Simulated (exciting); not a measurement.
# Li: what the fields show

The calculation's input:

```
<input>
  <title>Li</title>
  <structure speciespath="./" tshift="false">
    <crystal scale="1">
      <basevect>-0.055540940529 4.137636608091 4.096816634073</basevect>
      <basevect>4.240872346280 -0.150361728284 4.191639311555</basevect>
      <basevect>4.067318009268 4.058904948561 0.023192608728</basevect>
    </crystal>
    <species speciesfile="Li.xml" rmt="1.7">
      <atom coord="-0.002398000000 0.005301000000 0.002969000000"/>
    </species>
  </structure>
  <groundstate do="fromscratch" ngridk="10 10 10" rgkmax="7" gmaxvr="14" lmaxapw="10" lmaxmat="10" lmaxvr="8" xctype="GGA_PBE_SOL" stype="Fermi Dirac" swidth="0.00183747" nempty="8" ValenceRelativity="zora" epsengy="1e-05" epspot="1e-05" maxscl="60" tforce="true" outputlevel="normal"/>
  <properties>
    <chargedensityplot>
      <plot3d>
        <box grid="16 16 16">
          <origin coord="0 0 0"/>
          <point coord="1 0 0"/>
          <point coord="0 1 0"/>
          <point coord="0 0 1"/>
        </box>
      </plot3d>
    </chargedensityplot>
    <elfplot>
      <plot3d>
        <box grid="16 16 16">
          <origin coord="0 0 0"/>
          <point coord="1 0 0"/>
          <point coord="0 1 0"/>
          <point coord="0 0 1"/>
        </box>
      </plot3d>
    </elfplot>
    <exccplot>
      <plot3d>
        <box grid="16 16 16">
          <origin coord="0 0 0"/>
          <point coord="1 0 0"/>
          <point coord="0 1 0"/>
          <point coord="0 0 1"/>
        </box>
      </plot3d>
    </exccplot>
  </properties>
</input>
```

Command:

```sh
OMP_NUM_THREADS=1 exciting_smp
```

Below, planes, directions and counts refer to the conventional cell (a = 3.04 Å, b = 3.07 Å, c = 3.14 Å, α = 62.37°, β = 61.44°, γ = 60.59°).

Space group P-1.

Level of theory: exciting sodium, Kohn-Sham DFT of a periodic cell, PBEsol, all-electron LAPW+lo, shipped species files.

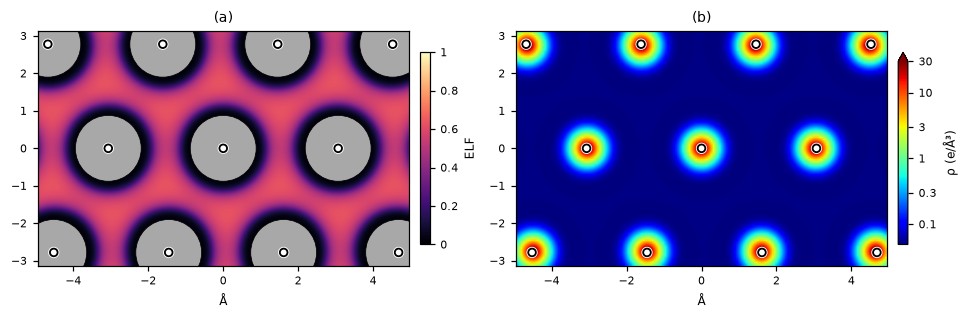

Figure 1. (a) electron localisation function; (b) electron density on the (100) plane of the conventional cell. Circles mark the nuclei in the plane (Li). Grey discs cover the atomic cores in the ELF map.

### What do the fields say about this system?

- The plane passes through Li nuclei.
- Li–Li (3.07 Å): the density is about 0.05 e/Å³ at the midpoint; the ELF reaches about 0.50 near the midpoint.
- Li–Li (3.14 Å): ρ at the midpoint is about 0.05 e/Å³; the ELF reaches about 0.55 near the midpoint.
- Li–Li (3.21 Å): the density is about 0.05 e/Å³ at the midpoint; the ELF reaches about 0.60 near the midpoint.
- Between the atoms the lowest density in this plane is 0.05 e/Å³.

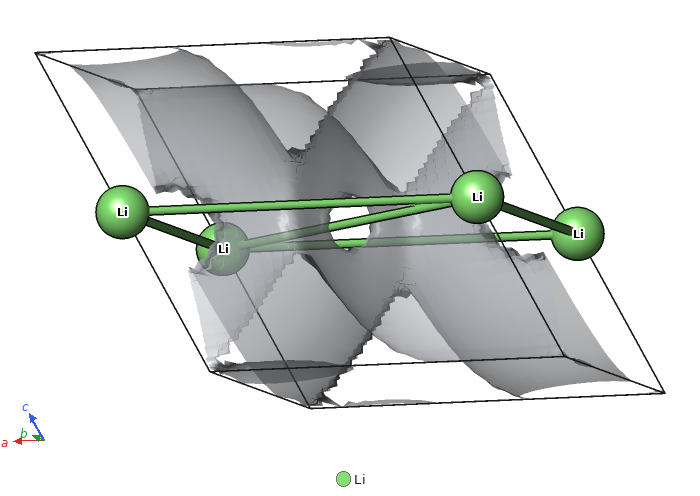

Figure 2. Isosurface of the electron localisation function at 0.55 (grey), seen at an oblique angle. Only the valence region is drawn (cores and ρ < 0.01 e/Å³ removed). Sticks mark near contacts.

### Where are the electrons localised?

The surface consists of one network that runs through the whole crystal, counted in one cell of 1 atoms. Any copies at cell faces, edges or corners count once. There are no localised bonds or lone pairs at this value.


Li–Li (3.04 Å): the ELF reaches about 0.50 near the midpoint. Li–Li (3.08 Å): the ELF reaches about 0.55 near the midpoint.

The PBEsol single point behind this needed 2.2 min of wall time on one thread of Intel Xeon 6975P-C (Granite Rapids). The host was shared, so the time is rough.
